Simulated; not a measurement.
CH₂OS: single-point calculation

- system: CH₂OS
- method: RKS B2PLYP (frozen core)/def2-TZVPP

The geometry comes from this level: PBE0-D4/def2-TZVP.

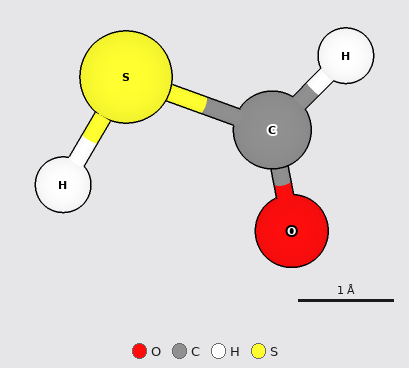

Fig. 1: The input geometry (ball-and-stick view, seen at a tilt).

**Summary**

- outcome: converged
- total energy: −13947.7043 eV
- mean-field energy: −13942.5826 eV
- SCF solution under orbital rotations: stable
- hardware: 2 threads of Arm Neoverse V1, 23 GiB of memory available, shared host
- wall time: 2 s (CPU time 3.9 s)
- peak memory: 0.41 GiB

**Input**
```yaml
crystal:
  periodic: [false, false, false]
  atoms:
    - {symbol: O, position_ang: [-0.304096, -1.323584, -0.183558]}
    - {symbol: C, position_ang: [0.335524, -0.923368, -1.108886]}
    - {symbol: H, position_ang: [0.578144, -1.538901, -1.994568]}
    - {symbol: S, position_ang: [1.023394, 0.695978, -1.275580]}
    - {symbol: H, position_ang: [0.558005, 1.135481, -0.093202]}
basis:
  gaussian: {orbitals: def2-TZVPP}
hamiltonian: {xc: {name: B2PLYP}}
```

Command:
```bash
dft run in.yaml --threads 2 --pin off --events-out ev --progress --plain --max-ram 4352MiB
```

**What the program printed**
```
Functional definition: B2PLYP
  name "B2PLYP"
  cite "Grimme, J. Chem. Phys. 124, 034108 (2006) doi:10.1063/1.2148954"
  cite "Becke, Phys. Rev. A 38, 3098 (1988) doi:10.1103/PhysRevA.38.3098"
  cite "Lee, Yang & Parr, Phys. Rev. B 37, 785 (1988) doi:10.1103/PhysRevB.37.785"
  parameter a = 0.53
  parameter c = 0.27
  exchange = (1 - a)*b88_x + a*exact_x
  correlation = (1 - c)*lyp_c + c*(mp2_os + mp2_ss)
793 factors; integrals over basis functions are off by at most 8.2e-4 eV
mean field evaluation 1: about -13939.1597 eV, gradient 4.2e1 eV
mean field evaluation 2: about -13939.1617 eV, gradient 4.2e1 eV
mean field evaluation 4: about -13942.5065 eV, gradient 5.4e0 eV
mean field evaluation 8: about -13942.5808 eV, gradient 6.7e-1 eV
mean field evaluation 16: about -13942.5825 eV, gradient 2.3e-4 eV
mean field -13942.58250756 eV, -512.3804565309 hartree, gradient 5.7e-6 eV, S^2 0.000000; 0 other end points of the search recorded, 0 dependent functions left out
7 core orbitals not correlated: weight in the atoms' cores, before any rotation towards them, 1.000 or more for the frozen orbitals, at most 0.000 for the correlated occupied ones
reference -13942.58263282 eV, -512.3804611344 hartree; 9, 9 occupied and 116, 116 virtual orbitals, 793 factors
second order -18.96907334 eV of doubles, -0.00000000 eV of singles
Total energy: -13947.70428263 eV, -512.5686782930 hartree
```
